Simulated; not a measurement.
## GeClF: geometry relaxation

- system: GeClF
- method: RKS PBE0-D4/def2-TZVP

Figures and captions count atoms from 1; the log counts them from 0 in places.

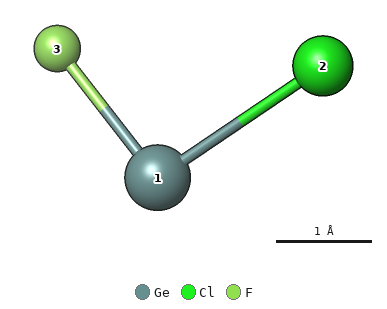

Figure 1. The starting structure (ball-and-stick view, seen at a tilt; atoms are numbered from 1 in the order of the input). Sticks mark near contacts.

**Input**
```yaml
crystal:
  periodic: [false, false, false]
  atoms:
    - {symbol: Ge, position_ang: [-0.290353, -1.330000, 0.250932]}
    - {symbol: Cl, position_ang: [1.896143, -1.263495, 0.317765]}
    - {symbol: F, position_ang: [-0.593430, 0.020279, 1.358114]}
basis:
  gaussian: {orbitals: def2-TZVP}
hamiltonian: {xc: pbe0, dispersion: d4}
relax: {f_tol: 0.005, max_steps: 200}
```

Hardware: 4 threads of AMD EPYC, 31 GiB of memory available, shared host.

Launch command:
```bash
dft run in.yaml --threads 4 --pin off --events-out ev --progress --plain --max-ram 9574MiB
```

**What the program printed**
```
Functional definition: PBE0
  name "PBE0"
  cite "Adamo & Barone, J. Chem. Phys. 110, 6158 (1999) doi:10.1063/1.478522"
  cite "Perdew, Burke & Ernzerhof, Phys. Rev. Lett. 77, 3865 (1996) doi:10.1103/PhysRevLett.77.3865"
  parent pbe
  parameter a = 0.25
  parameter kappa = 0.804
  parameter beta = 0.06672455060314922
  exchange = (1 - a)*pbe_x(kappa = kappa, mu = beta*pi^2/3) + a*exact_x
  correlation = pbe_c(beta = beta)
825 factors; their error is unknown
mean field evaluation 1: about -71744.7040 eV, gradient 4.1e1 eV
mean field evaluation 2: about -71733.1287 eV, gradient 9.6e1 eV
mean field evaluation 4: about -71747.3747 eV, gradient 4.5e0 eV
mean field evaluation 8: about -71747.7338 eV, gradient 1.4e-1 eV
mean field evaluation 16: about -71747.7338 eV, gradient 5.9e-5 eV
mean field -71747.73378065 eV, -2636.6805840783 hartree, gradient 5.9e-5 eV, S^2 0.000000; 0 other end points of the search recorded, 0 dependent functions left out
the calculation of the forces begins
reference -71747.73380048 eV, -2636.6805848070 hartree; 29, 29 occupied and 87, 87 virtual orbitals, 825 factors
relax step   1: F+E_penalty+E_count = -71747.78760284 eV  Δ(F+E_penalty+E_count) = +0.000e0 eV  max|allowed force component| = 4.853e-1 eV/Å  Δτ_max = 0.0000 Å  (27 SCF iters, accepted)
these checks for a lower state are left out or cut short: starts, cluster_reference, orbital_swaps, neighbouring_geometries, increment
825 factors; their error is unknown
mean field -71747.73939163 eV, -2636.6807902780 hartree, gradient 2.3e-5 eV, S^2 0.000000; 0 other end points of the search recorded, 0 dependent functions left out
the calculation of the forces begins
reference -71747.73941139 eV, -2636.6807910040 hartree; 29, 29 occupied and 87, 87 virtual orbitals, 825 factors
relax step   2: F+E_penalty+E_count = -71747.79311466 eV  Δ(F+E_penalty+E_count) = -5.512e-3 eV  max|allowed force component| = 2.288e-1 eV/Å  Δτ_max = 0.0226 Å  (29 SCF iters, accepted)
these checks for a lower state are left out or cut short: starts, cluster_reference, orbital_swaps, neighbouring_geometries, increment
825 factors; their error is unknown
mean field evaluation 32: about -71747.7414 eV, gradient 2.4e-5 eV
mean field -71747.74142361 eV, -2636.6808649518 hartree, gradient 2.4e-5 eV, S^2 0.000000; 0 other end points of the search recorded, 0 dependent functions left out
the calculation of the forces begins
reference -71747.74144339 eV, -2636.6808656786 hartree; 29, 29 occupied and 87, 87 virtual orbitals, 825 factors
relax step   3: F+E_penalty+E_count = -71747.79520784 eV  Δ(F+E_penalty+E_count) = -2.093e-3 eV  max|allowed force component| = 1.370e-1 eV/Å  Δτ_max = 0.0091 Å  (29 SCF iters, accepted)
these checks for a lower state are left out or cut short: starts, cluster_reference, orbital_swaps, neighbouring_geometries, increment
825 factors; their error is unknown
mean field -71747.74218338 eV, -2636.6808928729 hartree, gradient 2.3e-5 eV, S^2 0.000000; 0 other end points of the search recorded, 0 dependent functions left out
the calculation of the forces begins
reference -71747.74220320 eV, -2636.6808936012 hartree; 29, 29 occupied and 87, 87 virtual orbitals, 825 factors
relax step   4: F+E_penalty+E_count = -71747.79607574 eV  Δ(F+E_penalty+E_count) = -8.679e-4 eV  max|allowed force component| = 2.736e-2 eV/Å  Δτ_max = 0.0168 Å  (29 SCF iters, accepted)
these checks for a lower state are left out or cut short: starts, cluster_reference, orbital_swaps, neighbouring_geometries, increment
825 factors; their error is unknown
mean field -71747.74239208 eV, -2636.6809005426 hartree, gradient 2.1e-5 eV, S^2 0.000000; 0 other end points of the search recorded, 0 dependent functions left out
the calculation of the forces begins
reference -71747.74241189 eV, -2636.6809012704 hartree; 29, 29 occupied and 87, 87 virtual orbitals, 825 factors
relax step   5: F+E_penalty+E_count = -71747.79625082 eV  Δ(F+E_penalty+E_count) = -1.751e-4 eV  max|allowed force component| = 5.095e-3 eV/Å  Δτ_max = 0.0057 Å  (31 SCF iters, accepted)
these checks for a lower state are left out or cut short: starts, cluster_reference, orbital_swaps, neighbouring_geometries, increment
825 factors; their error is unknown
mean field -71747.74239331 eV, -2636.6809005877 hartree, gradient 1.4e-5 eV, S^2 0.000000; 0 other end points of the search recorded, 0 dependent functions left out
the calculation of the forces begins
reference -71747.74241312 eV, -2636.6809013156 hartree; 29, 29 occupied and 87, 87 virtual orbitals, 825 factors
relax step   6: F+E_penalty+E_count = -71747.79625186 eV  Δ(F+E_penalty+E_count) = -1.035e-6 eV  max|allowed force component| = 4.720e-5 eV/Å  Δτ_max = 0.0002 Å  (20 SCF iters, accepted)
825 factors; their error is unknown
mean field evaluation 64: about -71747.7424 eV, gradient 1.6e-2 eV
```

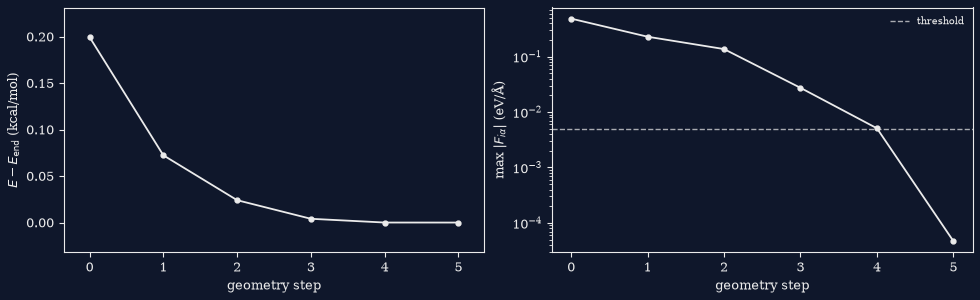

Figure 2. Progress of the relaxation, step by step (the first geometry is step 0 here and step 1 in the log).

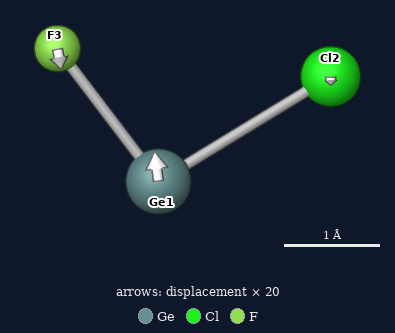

Figure 3. The starting structure with the displacements as white arrows, magnified 20 times (ball-and-stick view, seen at a tilt). The two geometries are laid on each other by the best rigid fit. The atom that moves furthest after the best rigid fit is Ge1 (0.016 Å). By element the largest moves are Ge 0.016 Å, F 0.011 Å, Cl 0.005 Å. Among the contacts that change: Ge1–F3 1.772 → 1.748 Å, Ge1–Cl2 2.189 → 2.180 Å. The energy falls by 0.20 kcal/mol in 5 geometry steps. The largest force component goes from 0.49 to under 0.0001 eV/Å. (Atoms are counted from 1 in the order of the input.)

```
mean field -71747.74239331 eV, -2636.6809005877 hartree, gradient 1.4e-5 eV, S^2 0.000000; 1 other end points of the search recorded, 0 dependent functions left out
the calculation of the forces begins
reference -71747.74241312 eV, -2636.6809013156 hartree; 29, 29 occupied and 87, 87 virtual orbitals, 825 factors
Total energy: -71747.79627166 eV, -2636.6828805806 hartree
Atom 0 at    -0.284872    -1.317881     0.260915 Å, force    -0.000047     0.000033     0.000027 eV/Å
Atom 1 at     1.893573    -1.267569     0.314405 Å, force     0.000043    -0.000001    -0.000000 eV/Å
Atom 2 at    -0.596341     0.012235     1.351492 Å, force     0.000004    -0.000032    -0.000026 eV/Å
Dipole moment:    -0.285531    -0.286856    -0.237167 e Å
```

**Trajectory as extended XYZ (Å, eV, eV/Å), 6 frames, from step=1 to step=6**
```
3
Properties=species:S:1:pos:R:3:forces:R:3 step=1 energy=-71747.78760
Ge   -0.2904   -1.3300    0.2509    0.1047   0.4853   0.3991
Cl    1.8961   -1.2635    0.3178   -0.1570  -0.0349  -0.0296
F    -0.5934    0.0203    1.3581    0.0523  -0.4504  -0.3695
3
Properties=species:S:1:pos:R:3:forces:R:3 step=2 energy=-71747.79311
Ge   -0.2757   -1.3167    0.2619   -0.1093   0.1904   0.1558
Cl    1.9026   -1.2760    0.3076   -0.0118   0.0384   0.0315
F    -0.6146    0.0195    1.3573    0.1211  -0.2288  -0.1873
3
Properties=species:S:1:pos:R:3:forces:R:3 step=3 energy=-71747.79521
Ge   -0.2797   -1.3174    0.2613   -0.0654   0.1155   0.0945
Cl    1.8984   -1.2722    0.3106   -0.0034   0.0215   0.0176
F    -0.6064    0.0164    1.3549    0.0688  -0.1370  -0.1121
3
Properties=species:S:1:pos:R:3:forces:R:3 step=4 energy=-71747.79608
Ge   -0.2877   -1.3201    0.2591    0.0274   0.0255   0.0211
Cl    1.8909   -1.2646    0.3168   -0.0043  -0.0156  -0.0128
F    -0.5908    0.0115    1.3509   -0.0231  -0.0099  -0.0083
3
Properties=species:S:1:pos:R:3:forces:R:3 step=5 energy=-71747.79625
Ge   -0.2847   -1.3178    0.2610   -0.0051  -0.0024  -0.0020
Cl    1.8935   -1.2676    0.3143    0.0046   0.0006   0.0005
F    -0.5964    0.0122    1.3515    0.0004   0.0018   0.0014
3
Properties=species:S:1:pos:R:3:forces:R:3 step=6 energy=-71747.79625
Ge   -0.2849   -1.3179    0.2609    0.0000   0.0000   0.0000
Cl    1.8936   -1.2676    0.3144    0.0000   0.0000   0.0000
F    -0.5963    0.0122    1.3515    0.0000   0.0000   0.0000
```

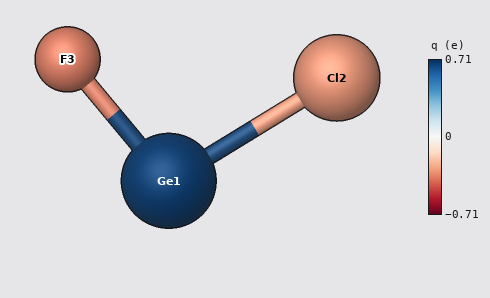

Figure 4. Mulliken charges, as the colour of each atom (ball-and-stick view, seen on its broad side; atoms are numbered from 1 in the order of the input; Mulliken charges depend strongly on the basis). By element: Ge +0.67, Cl −0.31 and F −0.36 e.

**Summary**

```json
{"quantity": "outcome", "value": "converged"}
{"quantity": "total energy", "value": "−71747.7963 eV"}
{"quantity": "mean-field energy", "value": "−71747.7424 eV"}
{"quantity": "dispersion energy", "value": "−0.0539 eV"}
{"quantity": "SCF solution under orbital rotations", "value": "stable"}
{"quantity": "largest force (length of the vector) at the end", "value": "under 0.001 eV/Å"}
{"quantity": "dipole moment", "value": "2.25 D"}
{"quantity": "wall time", "value": "2.4 s (CPU time 8.1 s)"}
{"quantity": "peak memory", "value": "0.41 GiB"}
```
